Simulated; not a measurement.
# K2Sm: from a guess to a relaxed structure, part 2 of 4

Aim: relax a trial structure of K2Sm and see where it ends.

DFT PBE, scalar-relativistic, plane waves, PAW; 4f electrons in the core of a trivalent norm-conserving potential. The steps go on from the part before.

## (3) Coarse relaxation

input.yaml

```yaml
crystal:
  lattice:
    - [5.93120496, 0.0, 0.0]
    - [0.0, 5.93120496, 0.0]
    - [0.0, 0.0, 5.93120496]
  atoms:
    - { symbol: K, position: [0.25, 0.75, 0.25] }
    - { symbol: K, position: [0.75, 0.25, 0.25] }
    - { symbol: K, position: [0.25, 0.25, 0.75] }
    - { symbol: K, position: [0.75, 0.75, 0.75] }
    - { symbol: Sm, position: [0.0, 0.0, 0.0] }
    - { symbol: Sm, position: [0.5, 0.5, 0.5] }
basis:
  ecutwfc: 690
kpoints:
  mp_grid: { grid: [4, 4, 4] }
hamiltonian:
  xc: pbe
  pseudopotentials:
    kind: paw
    paw: { Sm: "pseudopotentials/pbe/nc/lanthanide_3plus/Sm.nc.paw" }
scf:
  occupations: { method: gaussian, width: 0.1 }
  lower_state_search: "off"
output:
  forces: true
  stress: true
  eigenvalues: true
relax:
  adjacent_minimum: "off"
  f_tol: 0.04
  max_steps: 70
  cell: { stress_tol: 0.4 }
```

On the command line:

```console
$ dft run input.yaml --threads 1 --pin off --max-ram 2560MiB --backend cpu --events-out ev --progress --plain --runs-dir out
```

Standard output:

```text
Warning: RAYON_NUM_THREADS=1 ignored (pool sized by the plan → 1); use --threads N
Sm: read from a norm-conserving record beside PAW files; such a site has no one-centre terms, and under a hybrid no exact exchange with its core (scaled_semilocal), whatever hamiltonian.pseudopotentials.frozen_core_exchange says
Engine: dft, aarch64-unknown-linux-gnu
Pseudopotentials: kind: paw
Pseudopotential: K, paw, valence charge 9, recommended cutoff 420 eV (normal), K.paw
Pseudopotential: Sm, nc, valence charge 11, recommended cutoff 680.284656 eV (normal), <dir>
Functional definition: PBE
  parameter kappa = 0.804
  parameter beta = 0.06672455060314922
  exchange = pbe_x(kappa = kappa, mu = beta*pi^2/3)
  correlation = pbe_c(beta = beta)
Crystal: 6 atoms, lattice volume = 208.655 Å³
Basis set: ecut = 690 eV, 8601 PW (Γ), exchange–correlation on 108×108×108 points (8 copies of the dense FFT grid, shifted against one another)
Bands: 35, of which v1, the nominal top of the filled ones, is band 29 counted from 1 (28 counted from 0)
Symmetry: 48 space group operations
Space group: Pn-3m (ITA 224), of the structure as read, at distance tolerance 5.9e-5 Å
k-points: 10 of 64
Non-local potential: K, projectors of the file, l = 0: 3, l = 1: 2, l = 2: 2
Non-local potential: Sm, projectors of the file, l = 0: 2, l = 1: 2, l = 2: 2, l = 3: 1
PAW form: soft (Blöchl's): semilocal exchange-correlation on the pseudo side does not see the compensation charge
PAW one-centre angular grid: K, 110 points (default); XC on 64 Gauss nodes
Initial density: superposition of atomic densities (chi_scale 0.1, normalization cell, long waves kept (reshape's long-wave potential 0.00 eV rms))
Initial wavefunctions: pseudopotential atomic-orbital guess
Functional: x = pbe(κ = 0.804, μ = 0.2195149727645171), c = pbe(β = 0.06672455060314922)
SCF iter   1: F=—  HF=-8318.045681 eV  |F-HF|=—  |Δ(HF+E_count)|=         —  Δρ=2.24e-2  dr2=2.47e0  ethr=3.10e-3  ⟨swp⟩=6.8  Hψ=1545  notcnv=0
preconditioner: auto → Kerker (q_TF=auto, 2.204 Å⁻¹)  [metal: Δε(μ)=0.065 eV  Ē_g=1.203 eV  σ=0.100 eV  W_gap=0.34  n_scr=32 (ndim 8)  ℏωp=8.1 eV  f_vac=0.000  D(μ)=21.36/eV (n_scr^D=256)]
SCF iter   2: F=—  HF=-8317.555814 eV  |F-HF|=—  |Δ(HF+E_count)|=   4.90e-1  Δρ=1.19e-2  dr2=7.51e-1  ethr=3.10e-3  ⟨swp⟩=2.9  Hψ=553  notcnv=0
SCF iter   3: F=—  HF=-8317.375702 eV  |F-HF|=—  |Δ(HF+E_count)|=   1.80e-1  Δρ=3.25e-3  dr2=3.78e-2  ethr=1.30e-3  ⟨swp⟩=3.3  Hψ=635  notcnv=0  defer=3
SCF iter   4: F=—  HF=-8317.373179 eV  |F-HF|=—  |Δ(HF+E_count)|=   2.52e-3  Δρ=1.08e-3  dr2=3.72e-3  ethr=6.51e-5  ⟨swp⟩=3.0  Hψ=679  notcnv=0  defer=3
SCF iter   5: F=—  HF=-8317.372547 eV  |F-HF|=—  |Δ(HF+E_count)|=   6.31e-4  Δρ=2.92e-4  dr2=1.30e-4  ethr=6.42e-6  ⟨swp⟩=3.0  Hψ=637  notcnv=0  defer=3
SCF iter   6: F=—  HF=-8317.372555 eV  |F-HF|=—  |Δ(HF+E_count)|=   8.00e-6  Δρ=8.01e-5  dr2=1.11e-5  ethr=2.23e-7  ⟨swp⟩=2.7  Hψ=632  notcnv=0  defer=3
SCF iter   7: F=—  HF=-8317.372833 eV  |F-HF|=—  |Δ(HF+E_count)|=   2.78e-4  Δρ=1.77e-5  dr2=1.05e-6  ethr=1.92e-8  ⟨swp⟩=2.7  Hψ=761  notcnv=0  defer=3
SCF iter   8: F=—  HF=-8317.372834 eV  |F-HF|=—  |Δ(HF+E_count)|=   4.94e-7  Δρ=6.63e-6  dr2=1.36e-7  ethr=1.72e-10  ⟨swp⟩=9.5  Hψ=1952  notcnv=0
SCF iter   9: F=-8317.372834 eV  HF=-8317.372834 eV  |F-HF|=3.89e-10  |Δ(HF+E_count)|=   1.59e-8  Δρ=1.12e-6  dr2=3.43e-9  ethr=1.72e-10  ⟨swp⟩=5.0  Hψ=1301  notcnv=0
SCF 1 converged in 9 iterations: F = -8317.372834 eV  dr2 = 3.43e-9
relax step   1: F+E_penalty+E_count = -8317.37283375 eV  Δ(F+E_penalty+E_count) = +0.000e0 eV  max|allowed force component| = 8.433e-19 eV/Å  Δτ_max = 0.0000 Å  P = +10.242 GPa  Ω = 208.655 Å³  (9 SCF iters, dr2 threshold 1.00e-7 eV, accepted)
Crystal: 6 atoms, lattice volume = 240.683 Å³
Basis set: ecut = 690 eV, 9843 PW (Γ), exchange–correlation on 108×108×108 points (8 copies of the dense FFT grid, shifted against one another)
Initial density: handed on by an earlier stage of this run
Initial wavefunctions: those handed on with the density
iter 1 solved again at ethr=4.93e-4 eV; its pass at ethr=3.10e-3 eV (dr2=2.86e-1 eV) is discarded
SCF iter   1: F=—  HF=-8319.035449 eV  |F-HF|=—  |Δ(HF+E_count)|=         —  Δρ=6.03e-3  dr2=2.80e-1  ethr=4.93e-4  ⟨swp⟩=2.0  Hψ=2159  notcnv=0
preconditioner: auto → Kerker (q_TF=auto, 2.152 Å⁻¹)  [metal: Δε(μ)=0.065 eV  Ē_g=1.161 eV  σ=0.100 eV  W_gap=0.33  n_scr=32 (ndim 8)  ℏωp=7.6 eV  f_vac=0.000  D(μ)=17.58/eV (n_scr^D=178)]
SCF iter   2: F=—  HF=-8318.985766 eV  |F-HF|=—  |Δ(HF+E_count)|=   4.97e-2  Δρ=3.34e-3  dr2=8.86e-2  ethr=4.83e-4  ⟨swp⟩=2.0  Hψ=466  notcnv=0
SCF iter   3: F=—  HF=-8318.966256 eV  |F-HF|=—  |Δ(HF+E_count)|=   1.95e-2  Δρ=6.77e-4  dr2=1.68e-3  ethr=1.53e-4  ⟨swp⟩=2.5  Hψ=607  notcnv=0
SCF iter   4: F=—  HF=-8318.966567 eV  |F-HF|=—  |Δ(HF+E_count)|=   3.11e-4  Δρ=2.32e-4  dr2=4.10e-4  ethr=2.90e-6  ⟨swp⟩=3.0  Hψ=669  notcnv=0
SCF iter   5: F=—  HF=-8318.966849 eV  |F-HF|=—  |Δ(HF+E_count)|=   2.81e-4  Δρ=6.70e-5  dr2=1.57e-5  ethr=7.06e-7  ⟨swp⟩=2.4  Hψ=501  notcnv=0
SCF iter   6: F=-8318.966858 eV  HF=-8318.966858 eV  |F-HF|=1.31e-7  |Δ(HF+E_count)|=   9.17e-6  Δρ=1.15e-5  dr2=4.67e-7  ethr=1.03e-9  ⟨swp⟩=8.5  Hψ=2304  notcnv=0
SCF 2 converged in 6 iterations: F = -8318.966858 eV  dr2 = 4.67e-7
relax step   2: F+E_penalty+E_count = -8318.96685784 eV  Δ(F+E_penalty+E_count) = -1.594e0 eV  max|allowed force component| = 2.458e-18 eV/Å  Δτ_max = 0.0000 Å  P = +6.154 GPa  Ω = 240.683 Å³  energy of the carried Pulay correction = -2.358e-4 eV  (6 SCF iters, dr2 threshold 6.00e-7 eV, accepted)
Crystal: 6 atoms, lattice volume = 275.831 Å³
Basis set: ecut = 690 eV, 11363 PW (Γ), exchange–correlation on 108×108×108 points (8 copies of the dense FFT grid, shifted against one another)
iter 1 solved again at ethr=3.50e-4 eV; its pass at ethr=3.10e-3 eV (dr2=2.03e-1 eV) is discarded
SCF iter   1: F=—  HF=-8320.080236 eV  |F-HF|=—  |Δ(HF+E_count)|=         —  Δρ=4.58e-3  dr2=1.95e-1  ethr=3.50e-4  ⟨swp⟩=1.9  Hψ=2147  notcnv=0
preconditioner: auto → Kerker (q_TF=auto, 2.104 Å⁻¹)  [metal: Δε(μ)=0.028 eV  Ē_g=1.028 eV  σ=0.100 eV  W_gap=0.16  n_scr=32 (ndim 8)  ℏωp=7.1 eV  f_vac=0.000  D(μ)=23.79/eV (n_scr^D=256)]
SCF iter   2: F=—  HF=-8320.048350 eV  |F-HF|=—  |Δ(HF+E_count)|=   3.19e-2  Δρ=2.47e-3  dr2=5.68e-2  ethr=3.37e-4  ⟨swp⟩=2.0  Hψ=432  notcnv=0
SCF iter   3: F=—  HF=-8320.037968 eV  |F-HF|=—  |Δ(HF+E_count)|=   1.04e-2  Δρ=6.46e-4  dr2=2.16e-3  ethr=9.80e-5  ⟨swp⟩=2.4  Hψ=594  notcnv=0
SCF iter   4: F=—  HF=-8320.037980 eV  |F-HF|=—  |Δ(HF+E_count)|=   1.20e-5  Δρ=3.36e-4  dr2=6.30e-4  ethr=3.73e-6  ⟨swp⟩=2.9  Hψ=669  notcnv=0
SCF iter   5: F=—  HF=-8320.037863 eV  |F-HF|=—  |Δ(HF+E_count)|=   1.17e-4  Δρ=1.04e-4  dr2=4.64e-5  ethr=1.09e-6  ⟨swp⟩=3.2  Hψ=705  notcnv=0
SCF iter   6: F=—  HF=-8320.038205 eV  |F-HF|=—  |Δ(HF+E_count)|=   3.42e-4  Δρ=2.38e-5  dr2=3.15e-6  ethr=8.01e-8  ⟨swp⟩=2.7  Hψ=595  notcnv=0
SCF iter   7: F=-8320.038205 eV  HF=-8320.038205 eV  |F-HF|=5.08e-8  |Δ(HF+E_count)|=   5.18e-7  Δρ=4.39e-6  dr2=4.41e-8  ethr=1.03e-9  ⟨swp⟩=8.8  Hψ=1791  notcnv=0
SCF 3 converged in 7 iterations: F = -8320.038205 eV  dr2 = 4.41e-8
relax step   3: F+E_penalty+E_count = -8320.03820512 eV  Δ(F+E_penalty+E_count) = -1.071e0 eV  max|allowed force component| = 5.686e-18 eV/Å  Δτ_max = 0.0000 Å  P = +3.872 GPa  Ω = 275.831 Å³  energy of the carried Pulay correction = -4.591e-4 eV  (7 SCF iters, dr2 threshold 6.00e-7 eV, accepted)
[... from here on, the SCF cycles and remarks between the steps are left out ...]
relax step   4: F+E_penalty+E_count = -8320.79280828 eV  Δ(F+E_penalty+E_count) = -7.546e-1 eV  max|allowed force component| = 8.384e-18 eV/Å  Δτ_max = 0.0000 Å  P = +2.500 GPa  Ω = 314.244 Å³  energy of the carried Pulay correction = -6.694e-4 eV  (7 SCF iters, dr2 threshold 6.00e-7 eV, accepted)
relax step   5: F+E_penalty+E_count = -8321.30215684 eV  Δ(F+E_penalty+E_count) = -5.093e-1 eV  max|allowed force component| = 7.517e-18 eV/Å  Δτ_max = 0.0000 Å  P = +1.366 GPa  Ω = 357.186 Å³  energy of the carried Pulay correction = -8.719e-4 eV  (7 SCF iters, dr2 threshold 6.00e-7 eV, accepted)
relax step   6: F+E_penalty+E_count = -8321.56296821 eV  Δ(F+E_penalty+E_count) = -2.608e-1 eV  max|allowed force component| = 4.289e-18 eV/Å  Δτ_max = 0.0000 Å  P = +0.511 GPa  Ω = 402.687 Å³  energy of the carried Pulay correction = -1.057e-3 eV  (7 SCF iters, dr2 threshold 6.00e-7 eV, accepted)
relax step   7: F+E_penalty+E_count = -8321.60721109 eV  Δ(F+E_penalty+E_count) = -4.424e-2 eV  max|allowed force component| = 9.396e-19 eV/Å  Δτ_max = 0.0000 Å  P = -0.077 GPa  Ω = 435.769 Å³  energy of the carried Pulay correction = -1.176e-3 eV  (7 SCF iters, dr2 threshold 6.00e-7 eV, accepted)
relax step   8: F+E_penalty+E_count = -8322.26088798 eV  Δ(F+E_penalty+E_count) = -6.537e-1 eV  max|allowed force component| = 8.312e-19 eV/Å  Δτ_max = 0.0000 Å  P = +1.254 GPa  Ω = 435.769 Å³  stress off target by 1.25e0 GPa  SCF on the basis re-selected at this cell (its energy is not comparable with the rows above)  (7 SCF iters)
relax step   9: F+E_penalty+E_count = -8322.61042024 eV  Δ(F+E_penalty+E_count) = -3.495e-1 eV  max|allowed force component| = 8.866e-18 eV/Å  Δτ_max = 0.0000 Å  P = +0.873 GPa  Ω = 488.718 Å³  energy of the carried Pulay correction = -3.510e-4 eV  (7 SCF iters, dr2 threshold 6.00e-7 eV, accepted)
relax step  10: F+E_penalty+E_count = -8322.85490895 eV  Δ(F+E_penalty+E_count) = -2.445e-1 eV  max|allowed force component| = 1.181e-17 eV/Å  Δτ_max = 0.0000 Å  P = +0.545 GPa  Ω = 544.538 Å³  energy of the carried Pulay correction = -7.177e-4 eV  (7 SCF iters, dr2 threshold 6.00e-7 eV, accepted)
relax step  11: F+E_penalty+E_count = -8323.00482007 eV  Δ(F+E_penalty+E_count) = -1.499e-1 eV  max|allowed force component| = 1.291e-17 eV/Å  Δτ_max = 0.0000 Å  P = +0.268 GPa  Ω = 604.455 Å³  energy of the carried Pulay correction = -1.047e-3 eV  (7 SCF iters, dr2 threshold 6.00e-7 eV, accepted)
relax step  12: F+E_penalty+E_count = -8323.06081380 eV  Δ(F+E_penalty+E_count) = -5.599e-2 eV  max|allowed force component| = 6.361e-18 eV/Å  Δτ_max = 0.0000 Å  P = +0.017 GPa  Ω = 668.612 Å³  energy of the carried Pulay correction = -1.345e-3 eV  (11 SCF iters, accepted)
Basis set: ecut = 690 eV, 27609 PW (Γ), exchange–correlation on 150×150×150 points (8 copies of the dense FFT grid, shifted against one another)
iter 1 solved again at ethr=1.70e-6 eV; its pass at ethr=3.10e-3 eV (dr2=9.84e-4 eV) is discarded
SCF iter   1: F=—  HF=-8323.135288 eV  |F-HF|=—  |Δ(HF+E_count)|=         —  Δρ=5.71e-4  dr2=2.05e-4  ethr=1.70e-6  ⟨swp⟩=4.4  Hψ=2608  notcnv=0
preconditioner: auto → LDOS  [metal: Δε(μ)=0.009 eV  Ē_g=0.967 eV  σ=0.100 eV  W_gap=0.05  n_scr=80 (ndim 8)  ℏωp=4.5 eV  f_vac=0.015  D(μ)=30.99/eV (n_scr^D=256)  β→1.0]
SCF iter   2: F=—  HF=-8323.135931 eV  |F-HF|=—  |Δ(HF+E_count)|=   6.42e-4  Δρ=4.42e-5  dr2=3.45e-6  ethr=3.54e-7  ⟨swp⟩=2.0  Hψ=656  notcnv=0
SCF iter   3: F=—  HF=-8323.135455 eV  |F-HF|=—  |Δ(HF+E_count)|=   4.76e-4  Δρ=4.44e-6  dr2=2.74e-7  ethr=5.95e-9  ⟨swp⟩=2.8  Hψ=720  notcnv=0
SCF iter   4: F=—  HF=-8323.135455 eV  |F-HF|=—  |Δ(HF+E_count)|=   6.07e-8  Δρ=2.81e-6  dr2=1.26e-7  ethr=4.72e-10  ⟨swp⟩=2.8  Hψ=637  notcnv=0
SCF iter   5: F=—  HF=-8323.135455 eV  |F-HF|=—  |Δ(HF+E_count)|=   8.17e-9  Δρ=1.89e-6  dr2=3.32e-8  ethr=2.18e-10  ⟨swp⟩=2.7  Hψ=669  notcnv=0
SCF iter   6: F=—  HF=-8323.135455 eV  |F-HF|=—  |Δ(HF+E_count)|=   2.88e-9  Δρ=7.40e-7  dr2=5.57e-9  ethr=5.72e-11  ⟨swp⟩=2.9  Hψ=624  notcnv=0
SCF iter   7: F=-8323.135455 eV  HF=-8323.135455 eV  |F-HF|=5.64e-11  |Δ(HF+E_count)|=   5.46e-9  Δρ=2.65e-7  dr2=9.25e-10  ethr=6.62e-12  ⟨swp⟩=6.5  Hψ=1515  notcnv=0
SCF 13 converged in 7 iterations: F = -8323.135455 eV  dr2 = 9.25e-10
relax step  13: F+E_penalty+E_count = -8323.13545487 eV  Δ(F+E_penalty+E_count) = -7.464e-2 eV  max|allowed force component| = 6.361e-18 eV/Å  Δτ_max = 0.0000 Å  P = +0.180 GPa  Ω = 668.612 Å³  stress off target by 1.80e-1 GPa  SCF on the basis re-selected at this cell (its energy is not comparable with the rows above)  (7 SCF iters)
basis re-selected at this cell: Δ(F+E_penalty+E_count) = -7.464e-2 eV, ΔP = +0.163 GPa vs the last step (what re-selecting the basis moved, of the pressure what is left beyond the Pulay correction that the steps carried, after the strain that the cell walked since its last selection, with what the two solves' SCF thresholds leave and, on support functions, any second-order correction that the steps lacked; it is no measure of the basis error at this ecutwfc). The dense FFT grid was sized anew with the basis: this SCF ran on 75×75×75 points, the steps before it on 72×72×72, so part of this shift can come from that change (see relax.cell in the input reference). This SCF's stress stands 1.80e-1 GPa from its target on what of the cell is left free (relax.cell.stress_tol is 4.00e-1 GPa) and its largest allowed force component is 6.36e-18 eV/Å (relax.f_tol is 4.00e-2 eV/Å): within both
SCF converged after 7 iterations
Free energy (F): -8323.135455 eV
Harris-Foulkes:  -8323.135455 eV  (|F-HF|=5.64e-11)
Internal energy: -8322.980516 eV  (E = F + TS)
E sigma→0 (E₀):  -8323.057985 eV
Entropy (-TS):   -0.154939 eV (-25.823 meV/atom)
Fermi energy:    0.780250 eV
--- Per-component energies (eV) ---
  E_band       = -1034.299792
  E_kinetic    = 1520.132655
  E_local      = -5566.808967  (includes V_loc(G=0)·N_el)
  E_nonlocal   = 118.582374
  E_hartree    = 2011.601719
  E_xc         = -1069.115829
  E_vxc        = -1013.444710  (∫ρ·V_xc dr)
  E_paw        = -3127.637921  (= ΣΔE_a)
  E_vpaw       = -115.962827  (= ΣTr[D̂ρ^β])
  E_aug_tail   = -0.000001  (compensation charges beyond the density's cutoff)
  E_ewald      = -2209.734546
  E_smearing   = -0.154939  (= −TS)
  E_closure    = 0.000000  (closes the sum)
  Σ components = -8323.135455   (vs F -8323.135455, Δ=0.00e0)
--- Forces (eV/Å), atoms counted from 1 ---
  atom   1  K      0.00000000     0.00000000    -0.00000000
  atom   2  K     -0.00000000     0.00000000     0.00000000
  atom   3  K     -0.00000000     0.00000000     0.00000000
  atom   4  K     -0.00000000    -0.00000000     0.00000000
  atom   5  Sm    -0.00000000    -0.00000000     0.00000000
  atom   6  Sm     0.00000000     0.00000000    -0.00000000
  max |Σ_I F_I| component: 5.78e-19 eV/Å
--- Stress (GPa, compression-positive) ---
        0.179508      -0.000000      -0.000000
       -0.000000       0.179508       0.000000
       -0.000000       0.000000       0.179508
  P = ⅓ Tr σ = 0.1795 GPa (1.795 kbar)
--- Band table (eV; the first three rows and the last of 10) ---
  k-point 0: bands = ["-42.3479", "-42.3479", "-31.2943", "-31.2943", "-31.2943", "-31.2943", "-21.6784", "-21.6784", "-21.6784", "-21.6774", "-21.6774", "-21.6774", "-14.7941", "-14.7885", "-14.7885", "-14.7885", "-14.7859", "-14.7859", "-14.7844", "-14.7844", "-14.7844", "-14.7838", "-14.7838", "-14.7838", "-1.3682", "-0.3247", "0.7454", "0.7454", "0.7454", "0.7482", "0.7482", "0.9527", "0.9527", "1.1359", "1.1359"]
  k-point 1: bands = ["-42.3479", "-42.3479", "-31.2943", "-31.2943", "-31.2943", "-31.2943", "-21.6784", "-21.6784", "-21.6783", "-21.6776", "-21.6774", "-21.6774", "-14.7932", "-14.7893", "-14.7885", "-14.7885", "-14.7857", "-14.7856", "-14.7846", "-14.7843", "-14.7843", "-14.7841", "-14.7839", "-14.7839", "-1.2528", "-0.5261", "0.7035", "0.7332", "0.7332", "0.7798", "0.8531", "0.9253", "0.9865", "0.9960", "0.9960"]
  k-point 2: bands = ["-42.3479", "-42.3479", "-31.2943", "-31.2943", "-31.2943", "-31.2943", "-21.6784", "-21.6784", "-21.6779", "-21.6779", "-21.6774", "-21.6774", "-14.7913", "-14.7913", "-14.7885", "-14.7885", "-14.7852", "-14.7852", "-14.7849", "-14.7849", "-14.7842", "-14.7842", "-14.7840", "-14.7840", "-0.9331", "-0.9331", "0.7194", "0.7194", "0.8547", "0.8547", "0.9245", "0.9245", "0.9523", "0.9523", "0.9890"]
  k-point 9: bands = ["-42.3479", "-42.3479", "-31.2943", "-31.2943", "-31.2943", "-31.2943", "-21.6784", "-21.6784", "-21.6784", "-21.6774", "-21.6774", "-21.6774", "-14.7942", "-14.7885", "-14.7885", "-14.7885", "-14.7856", "-14.7856", "-14.7856", "-14.7841", "-14.7841", "-14.7838", "-14.7838", "-14.7838", "-0.8335", "-0.5186", "0.4567", "0.4567", "0.4567", "0.7932", "0.7932", "0.7932", "0.9865", "0.9865", "1.1462"]
--- Relaxed structure (11 steps of the walk, 11 accepted, 2 SCFs on fresh bases) ---
  F+E_penalty+E_count = -8323.13545487 eV   max|allowed force component| = 6.361e-18 eV/Å   (the final SCF, on the basis selected at the relaxed cell)
  cell:  # Å, volume = 668.6124 Å³
    - [8.744294991251293, 3.972230510298664e-34, -5.1358131850326285e-33]
    - [-1.5287068933573695e-33, 8.744294991251293, 0.0]
    - [-1.0271626370065262e-33, 0.0, 8.744294991251293]
  atoms:
    - { symbol: K, position: [0.25, 0.7500000000000001, 0.25] }
    - { symbol: K, position: [0.7500000000000001, 0.25, 0.25] }
    - { symbol: K, position: [0.25, 0.25, 0.7500000000000001] }
    - { symbol: K, position: [0.7500000000000001, 0.7500000000000001, 0.7500000000000001] }
    - { symbol: Sm, position: [-7.65676398200758e-35, 2.540155092533818e-35, -2.4008068244018904e-35] }
    - { symbol: Sm, position: [0.5, 0.5, 0.5] }
```

It took 4.4 min on 1 thread of Arm Neoverse V1, shared host; peak memory 1.1 GiB.

Relaxation path:

| step | energy from step 1 (eV/cell) | largest force component (eV/Å) | pressure (GPa) | volume (Å³) |
| --- | --- | --- | --- | --- |
| 1 | 0.0000 | 0.0000 | 10.24 | 208.66 |
| 2 | -1.5940 | 0.0000 | 6.15 | 240.68 |
| 3 | -2.6654 | 0.0000 | 3.87 | 275.83 |
| 4 | -3.4200 | 0.0000 | 2.50 | 314.24 |
| 5 | -3.9293 | 0.0000 | 1.37 | 357.19 |
| 6 | -4.1901 | 0.0000 | 0.51 | 402.69 |
| 7 | -4.2344 | 0.0000 | -0.08 | 435.77 |
| 8 | -4.8881 | 0.0000 | 1.25 | 435.77 |
| 9 | -5.2376 | 0.0000 | 0.87 | 488.72 |
| 10 | -5.4821 | 0.0000 | 0.55 | 544.54 |
| 11 | -5.6320 | 0.0000 | 0.27 | 604.45 |
| 12 | -5.6880 | 0.0000 | 0.02 | 668.61 |
| 13 | -5.7626 | 0.0000 | 0.18 | 668.61 |

Step 1 is the start. Steps 8, 13 each repeat the geometry before them on a plane-wave basis chosen anew, so the energy can jump there without any move.

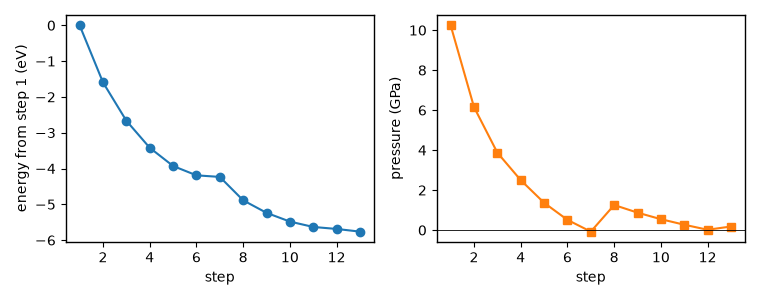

Energy and pressure along the relaxation.

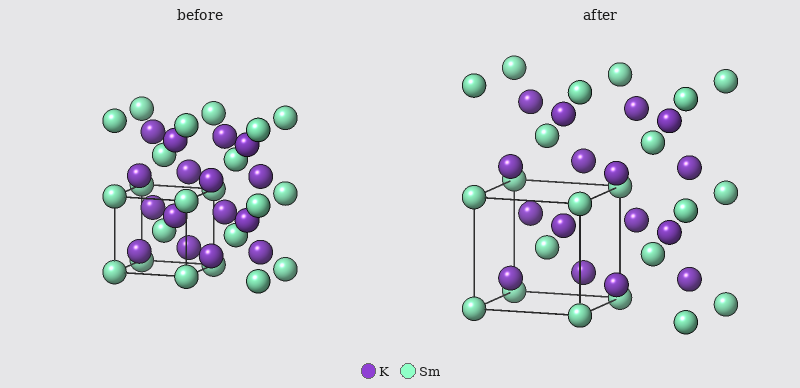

Before and after, at one scale.

|  | before | after | change |
| --- | --- | --- | --- |
| a (Å) | 5.931 | 8.744 | +47.4 % |
| b (Å) | 5.931 | 8.744 | +47.4 % |
| c (Å) | 5.931 | 8.744 | +47.4 % |
| volume (Å³/atom) | 34.78 | 111.44 | +220.4 % |
| shortest distance (Å) | 2.568 | 3.786 | +47.4 % |
| space group (0.01 Å) | Pn-3m | Pn-3m | same |

The run keeps the 48 symmetry operations of the start, so it could not have lowered the symmetry.

[end of part 2 of 4]
